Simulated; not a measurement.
# Surface and inner atoms of Al: density of states

A free-standing slab of Al with (100) faces, 8 atomic layers thick. A PBEsol calculation by the program (a plane-wave cutoff of 420 eV and 18 × 18 × 1 k-points). Curves are smoothed (Gaussian, σ = 0.15 eV).

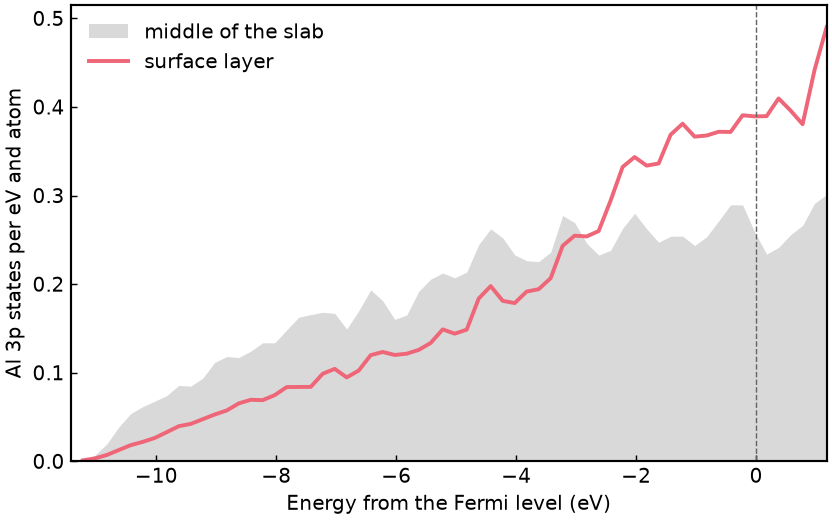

In the range drawn the filled Al 3p states of a surface atom lie at −3.31 eV on average, those of an atom in the middle of the slab at −4.29 eV. At the Fermi level the surface atom has 0.39 Al 3p states per eV, the inner one 0.26.

So thin a slab has no true bulk in its middle.

Cost of the run (SCF, states at listed k-points, fields at the nuclei and DOS, PBEsol, Al, 8 atoms, k-mesh 18×18×1, cutoff 420 eV): 9.5 s of wall time on 4 threads of AMD EPYC 7R13 (Zen 3), shared host.
